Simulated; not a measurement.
# ZrNH2 (doublet): correlated methods under varied settings

What do other methods and options give for ZrNH2 (doublet) at this geometry, and how long do they take?

Program: an electronic-structure code, Gaussian basis. Level of theory: the settings change from run to run. These are calculated values, not measurements.

27 further runs of the same task are left out: 10 for a known fault of the program, 9 that didn't finish, 8 set aside as unsound or not needed. Runs told in other sessions of the task aren't counted.

### 1 What is computed

The geometry is a PBE0/def2-TZVP stationary point (not a proven minimum) of the parent state, kept for this charge and spin. No spin-orbit coupling is included. Elements past krypton take def2 core potentials.

4 atoms, charge 0, spin multiplicity 2.

Atoms are counted from 1 here; the program's logs count them from 0.

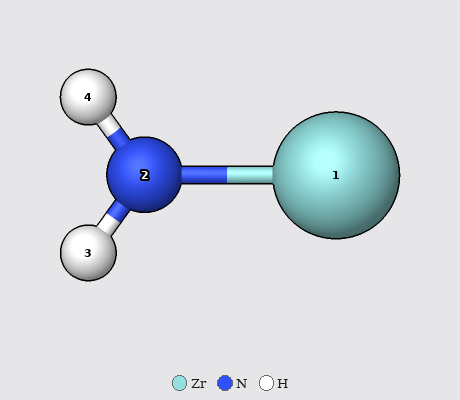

The geometry (zirconium light teal, nitrogen blue, hydrogen white); atoms are numbered from 1 in the order of the file.

### 2 MP2 on ROHF/def2-SVP

Input file in.yaml:

```yaml
crystal:
  periodic: [false, false, false]
  atoms:
    - {symbol: Zr, position_ang: [-0.001367, 0.000000, 0.312699]}
    - {symbol: N, position_ang: [0.015231, 0.000000, -1.706085]}
    - {symbol: H, position_ang: [-0.043974, -0.822604, -2.296305]}
    - {symbol: H, position_ang: [-0.043974, 0.822604, -2.296305]}
basis:
  gaussian: {orbitals: def2-SVP}
magnetization: {spin_polarized: false, initial_magnetization: 1}
hamiltonian: {pseudopotentials: {relativity: scalar}}
correlation: {method: mp2, electrons: outside_noble_gas}
scf: {lower_state_search: off}
output: {forces: true}
```

Launch:

```
> dft run in.yaml --threads 1 --pin off --events-out ev --progress --plain --max-ram 2393MiB
```

The log of the run (excerpt; [...] marks lines left out):

```text
Functional definition: HF
  name "HF"
  cite "Fock, Z. Phys. 61, 126 (1930) doi:10.1007/BF01340294"
  parent pbe
[...]
578 factors; integrals over basis functions are off by at most 8.9e-4 eV
[...]
mean field -2777.18401359 eV, -102.0596300566 hartree, gradient 1.9e-10 eV, S^2 0.750000; 1 other end points of the search recorded, 0 dependent functions left out
5 core orbitals not correlated: weight in the atoms' cores, before any rotation towards them, 0.987 or more for the frozen orbitals, at most 0.009 for the correlated occupied ones
reference -2777.18401359 eV, -102.0596300566 hartree; 6, 5 occupied and 44, 45 virtual orbitals, 578 factors
second order -6.46884164 eV of doubles, -0.01134526 eV of singles
[...]
Total energy: -2783.66420049 eV, -102.2977725326 hartree
Relativity: scalar
Atom 0 at    -0.001367     0.000000     0.312699 Å, force     0.025271    -0.000000    -0.697959 eV/Å
Atom 1 at     0.015231     0.000000    -1.706085 Å, force    -0.071344     0.000000     0.904655 eV/Å
Atom 2 at    -0.043974    -0.822604    -2.296305 Å, force     0.023037    -0.334740    -0.103348 eV/Å
Atom 3 at    -0.043974     0.822604    -2.296305 Å, force     0.023037     0.334740    -0.103348 eV/Å
Dipole moment:    -0.025315    -0.000000    -0.227205 e Å
Checks for a lower state left out: starts, cluster_reference, orbital_swaps, neighbouring_geometries, increment
```

Wall time 3.8 s (1 thread of Intel Xeon Platinum 8488C, shared host).

### 3 MP2 on ROHF/def2-SVP

in.yaml: that of step 2 with these lines changed.

```diff
@@ -8,7 +8,4 @@
 basis:
-  gaussian: {orbitals: def2-SVP}
+  gaussian: {orbitals: def2-SVP, fitting: {mean_field: def2-universal-jkfit}}
 magnetization: {spin_polarized: false, initial_magnetization: 1}
-hamiltonian: {pseudopotentials: {relativity: scalar}}
 correlation: {method: mp2, electrons: outside_noble_gas}
-scf: {lower_state_search: off}
-output: {forces: true}
```

The command is unchanged.

The log of the run (excerpt; [...] marks lines left out):

```text
Functional definition: HF
  name "HF"
  cite "Fock, Z. Phys. 61, 126 (1930) doi:10.1007/BF01340294"
  parent pbe
[...]
368 factors; integrals over basis functions are off by at most 1.7e-1 eV
[...]
mean field -2776.44730256 eV, -102.0325564255 hartree, gradient 9.6e-6 eV, S^2 0.750000; 19 other end points of the search recorded, 0 dependent functions left out
[...]
unrestricted determinant -2776.70821472 eV, -102.0421447707 hartree, S^2 1.3082
5 core orbitals not correlated: weight in the atoms' cores, before any rotation towards them, 0.987 or more for the frozen orbitals, at most 0.009 for the correlated occupied ones
reference -2776.44730256 eV, -102.0325564255 hartree; 6, 5 occupied and 44, 45 virtual orbitals, 368 factors
second order -6.46494938 eV of doubles, -0.01134379 eV of singles
Total energy: -2782.92359573 eV, -102.2705558099 hartree
```

Wall time 7 s (1 thread of Intel Xeon Platinum 8488C, shared host).

### 4 CCSD(T) on ROHF/def2-SVP

in.yaml: that of step 3 with these lines changed.

```diff
@@ -8,4 +8,5 @@
 basis:
-  gaussian: {orbitals: def2-SVP, fitting: {mean_field: def2-universal-jkfit}}
+  gaussian: {orbitals: def2-SVP, point_charges: [{charge: 1.00, position_ang: [4.656, 0.885, 0.482]}]}
 magnetization: {spin_polarized: false, initial_magnetization: 1}
-correlation: {method: mp2, electrons: outside_noble_gas}
+correlation: {method: ccsd_t, electrons: valence}
+scf: {lower_state_search: off}
```

The command is unchanged.

The log of the run (excerpt; [...] marks lines left out):

```text
Functional definition: HF
  name "HF"
  cite "Fock, Z. Phys. 61, 126 (1930) doi:10.1007/BF01340294"
  parent pbe
[...]
578 factors; integrals over basis functions are off by at most 9.5e-4 eV
[...]
mean field -2776.94158853 eV, -102.0507211000 hartree, gradient 2.1e-6 eV, S^2 0.750000; 0 other end points of the search recorded, 0 dependent functions left out
1 core orbitals not correlated: weight in the atoms' cores, before any rotation towards them, 1.000 or more for the frozen orbitals, at most 0.000 for the correlated occupied ones
reference -2776.94158853 eV, -102.0507211000 hartree; 10, 9 occupied and 44, 45 virtual orbitals, 578 factors
second order -10.22180812 eV of doubles, -0.04815839 eV of singles
cycle   1  -10.33808578 eV  change   -6.7e-2 eV  update   1.2e-1
[...]
cycle  23  -10.78449236 eV  change    5.4e-6 eV  update   2.0e-5
perturbative correction -0.41700600 eV, -0.0153246877 hartree
Total energy: -2788.14308689 eV, -102.4623685719 hartree
Checks for a lower state left out: stability, starts, cluster_reference, orbital_swaps, neighbouring_geometries, increment
```

Wall time 9 s (1 thread of Intel Xeon Platinum 8488C, shared host).

From the report: correlation -11.2015 eV; T1 0.031; largest double amplitude 0.12.

### 5 CCSD on ROHF/def2-SVP

in.yaml: that of step 4 with these lines changed.

```diff
@@ -8,5 +8,5 @@
 basis:
-  gaussian: {orbitals: def2-SVP, point_charges: [{charge: 1.00, position_ang: [4.656, 0.885, 0.482]}]}
+  gaussian: {orbitals: def2-SVP}
 magnetization: {spin_polarized: false, initial_magnetization: 1}
-correlation: {method: ccsd_t, electrons: valence}
-scf: {lower_state_search: off}
+correlation: {method: ccsd, electrons: outside_noble_gas}
+scf: {lower_state_search: full}
```

Same command.

The log of the run (excerpt; [...] marks lines left out):

```text
Functional definition: HF
  name "HF"
  cite "Fock, Z. Phys. 61, 126 (1930) doi:10.1007/BF01340294"
  parent pbe
[...]
578 factors; integrals over basis functions are off by at most 8.9e-4 eV
[...]
mean field -2776.44782255 eV, -102.0325755349 hartree, gradient 1.0e-11 eV, S^2 0.750000; 41 other end points of the search recorded, 0 dependent functions left out
[...]
determinant -2776.44782255 eV, -102.0325755349 hartree, with singles and doubles -2783.53697805 eV, -102.2930971943 hartree
determinant -2776.44766584 eV, -102.0325697756 hartree, with singles and doubles -2783.53766103 eV, -102.2931222934 hartree
determinant -2776.03818514 eV, -102.0175216378 hartree, with singles and doubles -2783.19623571 eV, -102.2805751440 hartree
determinant -2775.44004860 eV, -101.9955405253 hartree, with singles and doubles -2782.57680825 eV, -102.2578116049 hartree
[...]
determinant -2773.13908293 eV, -101.9109815963 hartree, with singles and doubles -2780.00297692 eV, -102.1632250480 hartree
determinant -2776.44782255 eV, -102.0325755349 hartree, with singles and doubles -2783.54489631 eV, -102.2933881848 hartree
determinant -2776.44766584 eV, -102.0325697756 hartree, with singles and doubles -2783.54565317 eV, -102.2934159989 hartree
determinant -2776.03818514 eV, -102.0175216378 hartree, with singles and doubles -2783.21951606 eV, -102.2814306812 hartree
unrestricted determinant -2776.70874156 eV, -102.0421641317 hartree, S^2 1.3082
5 core orbitals not correlated: weight in the atoms' cores, before any rotation towards them, 0.987 or more for the frozen orbitals, at most 0.009 for the correlated occupied ones
reference -2776.44782255 eV, -102.0325755349 hartree; 6, 5 occupied and 44, 45 virtual orbitals, 578 factors
second order -6.46617672 eV of doubles, -0.01134336 eV of singles
cycle   1  -7.09706990 eV  change    3.8e-6 eV  update   6.1e-6
Total energy: -2783.54489246 eV, -102.2933880433 hartree
```

Run time: 56 s. Hardware: 1 thread of Intel Xeon Platinum 8488C, shared host.

From the report: correlation -7.0971 eV; T1 0.032; largest double amplitude 0.13.

### 6 BCCD on ROHF/def2-SVP

in.yaml: that of step 5 with these lines changed.

```diff
@@ -10,3 +10,3 @@
 magnetization: {spin_polarized: false, initial_magnetization: 1}
-correlation: {method: ccsd, electrons: outside_noble_gas}
-scf: {lower_state_search: full}
+correlation: {method: bccd, electrons: outside_noble_gas}
+output: {forces: true}
```

The command is unchanged.

The log of the run (excerpt; [...] marks lines left out):

```text
Functional definition: HF
  name "HF"
  cite "Fock, Z. Phys. 61, 126 (1930) doi:10.1007/BF01340294"
  parent pbe
[...]
578 factors; integrals over basis functions are off by at most 8.9e-4 eV
[...]
mean field -2776.44782255 eV, -102.0325755349 hartree, gradient 1.0e-11 eV, S^2 0.750000; 33 other end points of the search recorded, 0 dependent functions left out
[...]
determinant -2776.44782255 eV, -102.0325755349 hartree, with singles and doubles -2783.53697805 eV, -102.2930971943 hartree
determinant -2776.44766584 eV, -102.0325697756 hartree, with singles and doubles -2783.53766103 eV, -102.2931222934 hartree
determinant -2776.03818514 eV, -102.0175216378 hartree, with singles and doubles -2783.19623571 eV, -102.2805751440 hartree
determinant -2775.44004860 eV, -101.9955405253 hartree, with singles and doubles -2782.57680825 eV, -102.2578116049 hartree
[...]
unrestricted determinant -2776.70874156 eV, -102.0421641317 hartree, S^2 1.3082
5 core orbitals not correlated: weight in the atoms' cores, before any rotation towards them, 0.987 or more for the frozen orbitals, at most 0.009 for the correlated occupied ones
reference -2776.44782255 eV, -102.0325755349 hartree; 6, 5 occupied and 44, 45 virtual orbitals, 578 factors
second order -6.46617672 eV of doubles, -0.01134336 eV of singles
cycle   1  -7.06978163 eV  change    2.7e-2 eV  update   1.5e-2
[...]
cycle  20  -7.07396712 eV  change  -3.7e-10 eV  update   1.2e-9
[...]
Total energy: -2783.52178967 eV, -102.2925390316 hartree
Atom 0 at    -0.001367     0.000000     0.312699 Å, force     0.027471     0.000000    -0.412905 eV/Å
Atom 1 at     0.015231     0.000000    -1.706085 Å, force    -0.081701     0.000000     0.693260 eV/Å
Atom 2 at    -0.043974    -0.822604    -2.296305 Å, force     0.027115    -0.288114    -0.140178 eV/Å
Atom 3 at    -0.043974     0.822604    -2.296305 Å, force     0.027115     0.288114    -0.140178 eV/Å
Dipole moment:    -0.026456    -0.000000    -0.292613 e Å
```

It took 83 s on 1 thread of Intel Xeon Platinum 8488C, shared host; peak memory 0.35 GiB.

From the report: correlation -7.0740 eV; largest double amplitude 0.12.

### 7 All runs side by side

```
                                           level         correlated  functions  energy (eV)   time
           MP2 on ROHF/def2-SVP (relativity set)  outside noble gas         55   -2783.6642  3.8 s
                            MP2 on ROHF/def2-SVP  outside noble gas         55   -2782.9236    7 s
CCSD(T) on ROHF/def2-SVP (beside a point charge)            valence         55   -2788.1431    9 s
                           CCSD on ROHF/def2-SVP  outside noble gas         55   -2783.5449   56 s
                           BCCD on ROHF/def2-SVP  outside noble gas         55   -2783.5218   83 s
```

### 8 Results

| quantity | value |
| --- | --- |
| runs | 5 |
| quickest | MP2 on ROHF/def2-SVP (relativity set), 3.8 s |
| slowest | BCCD on ROHF/def2-SVP, 83 s |

What this shows: Total energies in different bases, with other cores or another treatment of relativity can't be set against each other. BCCD on ROHF/def2-SVP took 22 times as long as MP2 on ROHF/def2-SVP (relativity set); the jobs differ in more than the method.
